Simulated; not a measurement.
# BeH₂: geometry relaxation (part 1 of 3)

- system: BeH₂ (P-62c, 24 atoms in the cell)
- method: DFT PBE, scalar-relativistic, plane waves, PAW, no spin polarisation

The structure was made by a generator, so it may or may not be a known phase. Figures and captions count atoms from 1; the log counts them from 0 in places.

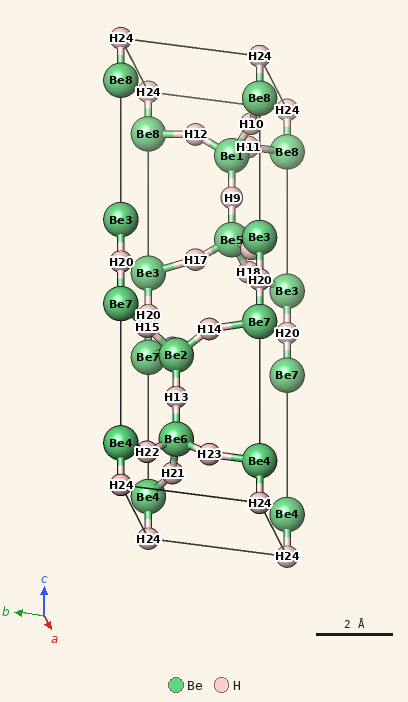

Figure 1. The input geometry (ball-and-stick view of the cell of the calculation, seen at an oblique angle; atoms are numbered from 1 in the order of the input).

### Summary

```json
{"quantity": "outcome", "value": "converged"}
{"quantity": "space group (tolerance 0.01 Å)", "value": "P-62c (190)"}
{"quantity": "electrons treated", "value": "32"}
{"quantity": "free energy", "value": "−996.8955 eV"}
{"quantity": "Fermi energy", "value": "0.545 eV"}
{"quantity": "gap on the k-point mesh", "value": "5.90 eV"}
{"quantity": "pressure", "value": "0.04 GPa"}
{"quantity": "final volume", "value": "220.51 Å³"}
{"quantity": "largest force (length of the vector) at the end", "value": "0.002 eV/Å"}
{"quantity": "final cell", "value": "a = 4.142 Å, b = 4.142 Å, c = 14.839 Å, α = 90.00°, β = 90.00°, γ = 120.00°"}
{"quantity": "hardware", "value": "1 thread of AMD EPYC (Zen 3), 16 GiB of memory available, shared host"}
{"quantity": "wall time", "value": "58 s"}
{"quantity": "peak memory", "value": "0.49 GiB"}
```

### Input
```yaml
crystal:
  lattice:
    - [3.89572577, 0.0, 0.0]
    - [-1.94786288, 3.37379748, 0.0]
    - [0.0, 0.0, 12.75564953]
  atoms:
    - { symbol: Be, position: [0.66666667, 0.33333333, 0.84401968] }
    - { symbol: Be, position: [0.33333333, 0.66666667, 0.34401968] }
    - { symbol: Be, position: [0.0, 0.0, 0.59407213] }
    - { symbol: Be, position: [0.0, 0.0, 0.09407213] }
    - { symbol: Be, position: [0.66666667, 0.33333333, 0.65598032] }
    - { symbol: Be, position: [0.33333333, 0.66666667, 0.15598032] }
    - { symbol: Be, position: [0.0, 0.0, 0.40592787] }
    - { symbol: Be, position: [0.0, 0.0, 0.90592787] }
    - { symbol: H, position: [0.66666667, 0.33333333, 0.75] }
    - { symbol: H, position: [0.38961911, 0.13796871, 0.89013601] }
    - { symbol: H, position: [0.86203129, 0.2516504, 0.89013601] }
    - { symbol: H, position: [0.7483496, 0.61038089, 0.89013601] }
    - { symbol: H, position: [0.33333333, 0.66666667, 0.25] }
    - { symbol: H, position: [0.13796871, 0.38961911, 0.39013601] }
    - { symbol: H, position: [0.2516504, 0.86203129, 0.39013601] }
    - { symbol: H, position: [0.61038089, 0.7483496, 0.39013601] }
    - { symbol: H, position: [0.7483496, 0.61038089, 0.60986399] }
    - { symbol: H, position: [0.86203129, 0.2516504, 0.60986399] }
    - { symbol: H, position: [0.38961911, 0.13796871, 0.60986399] }
    - { symbol: H, position: [0.0, 0.0, 0.5] }
    - { symbol: H, position: [0.61038089, 0.7483496, 0.10986399] }
    - { symbol: H, position: [0.2516504, 0.86203129, 0.10986399] }
    - { symbol: H, position: [0.13796871, 0.38961911, 0.10986399] }
    - { symbol: H, position: [0.0, 0.0, 0.0] }
basis:
  ecutwfc: 420
kpoints:
  mp_grid: { grid: [6, 6, 2] }
hamiltonian:
  xc: pbe
scf:
  occupations: { method: gaussian, width: 0.1 }
  lower_state_search: "off"
output:
  forces: true
  stress: true
  eigenvalues: true
relax:
  adjacent_minimum: "off"
  f_tol: 0.04
  max_steps: 70
  cell: { stress_tol: 0.4 }
```

Launch command:
```bash
dft run input.yaml --threads 1 --pin off --max-ram 2560MiB --backend cpu --events-out ev --progress --plain --runs-dir out
```

### Log
```
Engine: dft, x86_64-unknown-linux-gnu
Pseudopotentials: kind: paw
Pseudopotential: Be, paw, valence charge 2, recommended cutoff 420 eV (normal), Be.paw
Pseudopotential: H, paw, valence charge 1, recommended cutoff 420 eV (normal), H.paw
Functional definition: PBE
  parameter kappa = 0.804
  parameter beta = 0.06672455060314922
  exchange = pbe_x(kappa = kappa, mu = beta*pi^2/3)
  correlation = pbe_c(beta = beta)
Crystal: 24 atoms, lattice volume = 167.652 Å³
Basis set: ecut = 420 eV, 3319 PW (Γ), exchange–correlation on 54×54×180 points (8 copies of the dense FFT grid, shifted against one another)
Bands: 40, of which v1, the nominal top of the filled ones, is band 16 counted from 1 (15 counted from 0)
Symmetry: 12 space group operations
Space group: P-62c (ITA 190), of the structure as read, at distance tolerance 5.5e-5 Å
k-points: 14 of 72 (time reversal used)
Non-local potential: Be, projectors of the file, l = 0: 2, l = 1: 2, l = 2: 1
Non-local potential: H, projectors of the file, l = 0: 2, l = 1: 1
PAW form: soft (Blöchl's): semilocal exchange-correlation on the pseudo side does not see the compensation charge
PAW one-centre angular grid: Be, 110 points (default); XC on 64 Gauss nodes
PAW one-centre angular grid: H, 110 points (default); XC on 64 Gauss nodes
Initial density: superposition of atomic densities (neutral atoms: chi_scale 0, normalization atom), corrected by the library's trained network
Initial wavefunctions: pseudopotential atomic-orbital guess
Functional: x = pbe(κ = 0.804, μ = 0.2195149727645171), c = pbe(β = 0.06672455060314922)
SCF iter   1: F=—  HF=-985.840030 eV  |F-HF|=—  |Δ(HF+E_count)|=         —  Δρ=6.68e-3  dr2=2.28e-1  ethr=1.77e-3  ⟨swp⟩=6.9  Hψ=3292  notcnv=0  defer=71
preconditioner: auto → Resta (q_TF=auto, 2.070 Å⁻¹)  ε∞=2.4  [insulator: Δε(μ)=6.836 eV  Ē_g=13.643 eV  σ=0.100 eV  W_gap=1.00  n_scr=26 (ndim 8)  ℏωp=16.2 eV  f_vac=0.015  D(μ)=0.00/eV (n_scr^D=0)  ε∞_Penn≈2.4]
SCF iter   2: F=—  HF=-985.787231 eV  |F-HF|=—  |Δ(HF+E_count)|=   5.28e-2  Δρ=3.04e-3  dr2=3.45e-2  ethr=7.11e-4  ⟨swp⟩=1.9  Hψ=708  notcnv=0  defer=223
SCF iter   3: F=—  HF=-985.786339 eV  |F-HF|=—  |Δ(HF+E_count)|=   8.92e-4  Δρ=1.03e-3  dr2=1.72e-3  ethr=1.08e-4  ⟨swp⟩=2.4  Hψ=512  notcnv=0  defer=223
SCF iter   4: F=—  HF=-985.787738 eV  |F-HF|=—  |Δ(HF+E_count)|=   1.40e-3  Δρ=1.14e-4  dr2=4.73e-5  ethr=5.38e-6  ⟨swp⟩=2.8  Hψ=551  notcnv=0  defer=223
SCF iter   5: F=—  HF=-985.787642 eV  |F-HF|=—  |Δ(HF+E_count)|=   9.58e-5  Δρ=3.10e-5  dr2=1.72e-6  ethr=1.48e-7  ⟨swp⟩=2.2  Hψ=666  notcnv=0  defer=231
SCF iter   6: F=-985.787647 eV  HF=-985.787647 eV  |F-HF|=1.94e-7  |Δ(HF+E_count)|=   4.86e-6  Δρ=5.33e-6  dr2=6.19e-8  ethr=3.13e-10  ⟨swp⟩=12.6  Hψ=3638  notcnv=0
SCF 1 converged in 6 iterations: F = -985.787647 eV  dr2 = 6.19e-8
  greatest PAW one-centre occupation: 0.511 electrons in one spin orbital (limit 2), on the Be atom at site 4 (counted from 0), in its partial waves of l = 0
relax step   1: F+E_penalty+E_count = -985.78764691 eV  Δ(F+E_penalty+E_count) = +0.000e0 eV  max|allowed force component| = 4.130e0 eV/Å  Δτ_max = 0.0000 Å  P = +34.337 GPa  Ω = 167.652 Å³  (6 SCF iters, dr2 threshold 1.00e-7 eV, accepted)
Crystal: 24 atoms, lattice volume = 189.595 Å³
Basis set: ecut = 420 eV, 3693 PW (Γ), exchange–correlation on 54×54×180 points (8 copies of the dense FFT grid, shifted against one another)
Initial density: handed on by an earlier stage of this run
Initial wavefunctions: those handed on with the density
SCF iter   1: F=—  HF=-992.522608 eV  |F-HF|=—  |Δ(HF+E_count)|=         —  Δρ=2.82e-2  dr2=1.87e0  ethr=3.10e-3  ⟨swp⟩=5.0  Hψ=1990  notcnv=0  defer=3
preconditioner: auto → Resta (q_TF=auto, 2.028 Å⁻¹)  ε∞=2.5  [insulator: Δε(μ)=6.345 eV  Ē_g=12.658 eV  σ=0.100 eV  W_gap=1.00  n_scr=38 (ndim 8)  ℏωp=15.3 eV  f_vac=0.132  D(μ)=0.00/eV (n_scr^D=0)  ε∞_Penn≈2.5  vacuum switching on, ρ_ref=1.2e-2 e/Å³]
SCF iter   2: F=—  HF=-991.961375 eV  |F-HF|=—  |Δ(HF+E_count)|=   5.61e-1  Δρ=1.15e-2  dr2=3.26e-1  ethr=3.10e-3  ⟨swp⟩=2.4  Hψ=822  notcnv=0  defer=238
SCF iter   3: F=—  HF=-991.849775 eV  |F-HF|=—  |Δ(HF+E_count)|=   1.12e-1  Δρ=1.75e-3  dr2=1.02e-2  ethr=1.02e-3  ⟨swp⟩=2.6  Hψ=632  notcnv=0  defer=239
SCF iter   4: F=—  HF=-991.852302 eV  |F-HF|=—  |Δ(HF+E_count)|=   2.53e-3  Δρ=2.94e-4  dr2=2.45e-4  ethr=3.18e-5  ⟨swp⟩=2.2  Hψ=545  notcnv=0  defer=239
SCF iter   5: F=—  HF=-991.852218 eV  |F-HF|=—  |Δ(HF+E_count)|=   8.45e-5  Δρ=4.38e-5  dr2=2.33e-6  ethr=7.50e-9  ⟨swp⟩=10.4  Hψ=4019  notcnv=0
SCF iter   6: F=-991.852222 eV  HF=-991.852222 eV  |F-HF|=3.95e-8  |Δ(HF+E_count)|=   4.10e-6  Δρ=4.73e-6  dr2=5.34e-8  ethr=7.29e-9  ⟨swp⟩=3.8  Hψ=2011  notcnv=0
SCF 2 converged in 6 iterations: F = -991.852222 eV  dr2 = 5.34e-8
  greatest PAW one-centre occupation: 0.455 electrons in one spin orbital (limit 2), on the Be atom at site 0 (counted from 0), in its partial waves of l = 0
relax step   2: F+E_penalty+E_count = -991.85222206 eV  Δ(F+E_penalty+E_count) = -6.065e0 eV  max|allowed force component| = 1.911e0 eV/Å  Δτ_max = 0.0692 Å  P = +18.732 GPa  Ω = 189.595 Å³  energy of the carried Pulay correction = -3.107e-2 eV  (6 SCF iters, dr2 threshold 2.40e-6 eV, accepted)
Crystal: 24 atoms, lattice volume = 216.670 Å³
Basis set: ecut = 420 eV, 4217 PW (Γ), exchange–correlation on 54×54×180 points (8 copies of the dense FFT grid, shifted against one another)
SCF iter   1: F=—  HF=-995.679182 eV  |F-HF|=—  |Δ(HF+E_count)|=         —  Δρ=2.53e-2  dr2=1.63e0  ethr=3.10e-3  ⟨swp⟩=5.0  Hψ=2008  notcnv=0  defer=9
preconditioner: auto → Resta (q_TF=auto, 1.984 Å⁻¹)  ε∞=2.5  [insulator: Δε(μ)=6.167 eV  Ē_g=11.828 eV  σ=0.100 eV  W_gap=1.00  n_scr=38 (ndim 8)  ℏωp=14.3 eV  f_vac=0.156  D(μ)=0.00/eV (n_scr^D=0)  ε∞_Penn≈2.5  vacuum switching on, ρ_ref=1.0e-2 e/Å³]
SCF iter   2: F=—  HF=-995.251800 eV  |F-HF|=—  |Δ(HF+E_count)|=   4.27e-1  Δρ=1.15e-2  dr2=3.63e-1  ethr=3.10e-3  ⟨swp⟩=2.0  Hψ=765  notcnv=0  defer=242
SCF iter   3: F=—  HF=-995.118945 eV  |F-HF|=—  |Δ(HF+E_count)|=   1.33e-1  Δρ=1.35e-3  dr2=6.36e-3  ethr=1.14e-3  ⟨swp⟩=2.9  Hψ=633  notcnv=0  defer=243
SCF iter   4: F=—  HF=-995.121227 eV  |F-HF|=—  |Δ(HF+E_count)|=   2.28e-3  Δρ=2.93e-4  dr2=2.65e-4  ethr=1.99e-5  ⟨swp⟩=2.1  Hψ=541  notcnv=0  defer=243
SCF iter   5: F=—  HF=-995.120997 eV  |F-HF|=—  |Δ(HF+E_count)|=   2.30e-4  Δρ=3.91e-5  dr2=3.36e-6  ethr=8.28e-7  ⟨swp⟩=2.2  Hψ=777  notcnv=0  defer=243
SCF iter   6: F=-995.120999 eV  HF=-995.120999 eV  |F-HF|=7.30e-8  |Δ(HF+E_count)|=   1.18e-6  Δρ=8.11e-6  dr2=1.62e-7  ethr=7.50e-9  ⟨swp⟩=10.8  Hψ=3454  notcnv=0
SCF 3 converged in 6 iterations: F = -995.120999 eV  dr2 = 1.62e-7
  greatest PAW one-centre occupation: 0.410 electrons in one spin orbital (limit 2), on the H atom at site 19 (counted from 0), in its partial waves of l = 0
relax step   3: F+E_penalty+E_count = -995.12099865 eV  Δ(F+E_penalty+E_count) = -3.269e0 eV  max|allowed force component| = 6.780e-1 eV/Å  Δτ_max = 0.0910 Å  P = +7.174 GPa  Ω = 216.670 Å³  energy of the carried Pulay correction = -6.456e-2 eV  (6 SCF iters, dr2 threshold 2.40e-6 eV, accepted)
Crystal: 24 atoms, lattice volume = 235.907 Å³
Basis set: ecut = 420 eV, 4579 PW (Γ), exchange–correlation on 54×54×180 points (8 copies of the dense FFT grid, shifted against one another)
SCF iter   1: F=—  HF=-997.050709 eV  |F-HF|=—  |Δ(HF+E_count)|=         —  Δρ=2.91e-2  dr2=1.82e0  ethr=3.10e-3  ⟨swp⟩=5.3  Hψ=2126  notcnv=0  defer=35
preconditioner: auto → Resta (q_TF=auto, 1.956 Å⁻¹)  ε∞=2.5  [insulator: Δε(μ)=6.044 eV  Ē_g=11.278 eV  σ=0.100 eV  W_gap=1.00  n_scr=38 (ndim 8)  ℏωp=13.7 eV  f_vac=0.115  D(μ)=0.00/eV (n_scr^D=0)  ε∞_Penn≈2.5]
SCF iter   2: F=—  HF=-996.617569 eV  |F-HF|=—  |Δ(HF+E_count)|=   4.33e-1  Δρ=1.42e-2  dr2=4.23e-1  ethr=3.10e-3  ⟨swp⟩=2.0  Hψ=764  notcnv=0  defer=221
SCF iter   3: F=—  HF=-996.495841 eV  |F-HF|=—  |Δ(HF+E_count)|=   1.22e-1  Δρ=9.44e-4  dr2=3.34e-3  ethr=1.32e-3  ⟨swp⟩=2.9  Hψ=644  notcnv=0  defer=236
SCF iter   4: F=—  HF=-996.496685 eV  |F-HF|=—  |Δ(HF+E_count)|=   8.45e-4  Δρ=2.25e-4  dr2=2.52e-4  ethr=1.04e-5  ⟨swp⟩=2.2  Hψ=556  notcnv=0  defer=236
SCF iter   5: F=—  HF=-996.496243 eV  |F-HF|=—  |Δ(HF+E_count)|=   4.42e-4  Δρ=6.05e-5  dr2=1.45e-5  ethr=7.87e-7  ⟨swp⟩=2.7  Hψ=783  notcnv=0  defer=236
SCF iter   6: F=-996.496267 eV  HF=-996.496266 eV  |F-HF|=1.02e-6  |Δ(HF+E_count)|=   2.30e-5  Δρ=1.24e-5  dr2=3.48e-7  ethr=7.50e-9  ⟨swp⟩=11.3  Hψ=3557  notcnv=0
SCF 4 converged in 6 iterations: F = -996.496267 eV  dr2 = 3.48e-7
  greatest PAW one-centre occupation: 0.397 electrons in one spin orbital (limit 2), on the H atom at site 23 (counted from 0), in its partial waves of l = 0
relax step   4: F+E_penalty+E_count = -996.49626744 eV  Δ(F+E_penalty+E_count) = -1.375e0 eV  max|allowed force component| = 2.326e-1 eV/Å  Δτ_max = 0.1882 Å  P = -0.060 GPa  Ω = 235.907 Å³  energy of the carried Pulay correction = -8.567e-2 eV  (6 SCF iters, dr2 threshold 2.40e-6 eV, accepted)
Crystal: 24 atoms, lattice volume = 232.434 Å³
Basis set: ecut = 420 eV, 4521 PW (Γ), exchange–correlation on 54×54×180 points (8 copies of the dense FFT grid, shifted against one another)
iter 1 solved again at ethr=1.57e-3 eV; its pass at ethr=3.10e-3 eV (dr2=5.04e-1 eV) is discarded
SCF iter   1: F=—  HF=-996.750452 eV  |F-HF|=—  |Δ(HF+E_count)|=         —  Δρ=1.69e-2  dr2=4.91e-1  ethr=1.57e-3  ⟨swp⟩=2.5  Hψ=2856  notcnv=0
preconditioner: auto → Resta (q_TF=auto, 1.960 Å⁻¹)  ε∞=2.5  [insulator: Δε(μ)=5.862 eV  Ē_g=11.273 eV  σ=0.100 eV  W_gap=1.00  n_scr=38 (ndim 8)  ℏωp=13.8 eV  f_vac=0.042  D(μ)=0.00/eV (n_scr^D=0)  ε∞_Penn≈2.5]
SCF iter   2: F=—  HF=-996.664426 eV  |F-HF|=—  |Δ(HF+E_count)|=   8.60e-2  Δρ=8.23e-3  dr2=1.03e-1  ethr=1.53e-3  ⟨swp⟩=1.5  Hψ=578  notcnv=0
SCF iter   3: F=—  HF=-996.648566 eV  |F-HF|=—  |Δ(HF+E_count)|=   1.59e-2  Δρ=5.23e-4  dr2=5.84e-4  ethr=3.21e-4  ⟨swp⟩=3.0  Hψ=838  notcnv=0
SCF iter   4: F=—  HF=-996.647965 eV  |F-HF|=—  |Δ(HF+E_count)|=   6.01e-4  Δρ=8.84e-5  dr2=2.80e-5  ethr=1.82e-6  ⟨swp⟩=2.3  Hψ=774  notcnv=0
SCF iter   5: F=-996.647981 eV  HF=-996.647978 eV  |F-HF|=2.69e-6  |Δ(HF+E_count)|=   1.34e-5  Δρ=2.39e-5  dr2=2.19e-6  ethr=7.50e-9  ⟨swp⟩=8.4  Hψ=2964  notcnv=0
SCF 5 converged in 5 iterations: F = -996.647981 eV  dr2 = 2.19e-6
  greatest PAW one-centre occupation: 0.390 electrons in one spin orbital (limit 2), on the H atom at site 23 (counted from 0), in its partial waves of l = 0
relax step   5: F+E_penalty+E_count = -996.64798111 eV  Δ(F+E_penalty+E_count) = -1.517e-1 eV  max|allowed force component| = 2.743e-1 eV/Å  Δτ_max = 0.1297 Å  P = -1.946 GPa  Ω = 232.434 Å³  energy of the carried Pulay correction = -8.201e-2 eV  (5 SCF iters, dr2 threshold 2.40e-6 eV, accepted)
Crystal: 24 atoms, lattice volume = 215.954 Å³
Basis set: ecut = 420 eV, 4165 PW (Γ), exchange–correlation on 54×54×180 points (8 copies of the dense FFT grid, shifted against one another)
iter 1 solved again at ethr=4.12e-4 eV; its pass at ethr=3.10e-3 eV (dr2=1.32e-1 eV) is discarded
SCF iter   1: F=—  HF=-996.780704 eV  |F-HF|=—  |Δ(HF+E_count)|=         —  Δρ=8.44e-3  dr2=1.29e-1  ethr=4.12e-4  ⟨swp⟩=2.1  Hψ=2720  notcnv=0
preconditioner: auto → Resta (q_TF=auto, 1.985 Å⁻¹)  ε∞=2.5  [insulator: Δε(μ)=5.951 eV  Ē_g=11.646 eV  σ=0.100 eV  W_gap=1.00  n_scr=38 (ndim 8)  ℏωp=14.3 eV  f_vac=0.005  D(μ)=0.00/eV (n_scr^D=0)  ε∞_Penn≈2.5]
SCF iter   2: F=—  HF=-996.763566 eV  |F-HF|=—  |Δ(HF+E_count)|=   1.71e-2  Δρ=4.14e-3  dr2=3.58e-2  ethr=4.03e-4  ⟨swp⟩=1.0  Hψ=560  notcnv=0
SCF iter   3: F=—  HF=-996.763146 eV  |F-HF|=—  |Δ(HF+E_count)|=   4.20e-4  Δρ=4.37e-4  dr2=6.44e-4  ethr=1.12e-4  ⟨swp⟩=2.0  Hψ=784  notcnv=0
SCF iter   4: F=—  HF=-996.763600 eV  |F-HF|=—  |Δ(HF+E_count)|=   4.54e-4  Δρ=8.07e-5  dr2=1.86e-5  ethr=2.01e-6  ⟨swp⟩=2.1  Hψ=757  notcnv=0
SCF iter   5: F=-996.763647 eV  HF=-996.763644 eV  |F-HF|=2.28e-6  |Δ(HF+E_count)|=   4.47e-5  Δρ=1.77e-5  dr2=7.97e-7  ethr=7.50e-9  ⟨swp⟩=8.5  Hψ=2956  notcnv=0
the search or the solves at the SCF's close seem to have found levels that the self-consistency loop had missed (the run counts 1). By its estimate they hold under 1e-12 electrons; where the run keeps them, the occupations were computed again with them
SCF 6 converged in 5 iterations: F = -996.763647 eV  dr2 = 7.97e-7
  greatest PAW one-centre occupation: 0.388 electrons in one spin orbital (limit 2), on the H atom at site 12 (counted from 0), in its partial waves of l = 0
relax step   6: F+E_penalty+E_count = -996.76364652 eV  Δ(F+E_penalty+E_count) = -1.157e-1 eV  max|allowed force component| = 1.109e-1 eV/Å  Δτ_max = 0.0480 Å  P = +0.267 GPa  Ω = 215.954 Å³  energy of the carried Pulay correction = -6.374e-2 eV  (5 SCF iters, dr2 threshold 2.40e-6 eV, accepted)
Crystal: 24 atoms, lattice volume = 217.530 Å³
Basis set: ecut = 420 eV, 4201 PW (Γ), exchange–correlation on 54×54×180 points (8 copies of the dense FFT grid, shifted against one another)
iter 1 solved again at ethr=4.22e-6 eV; its pass at ethr=3.10e-3 eV (dr2=1.35e-3 eV) is discarded
```
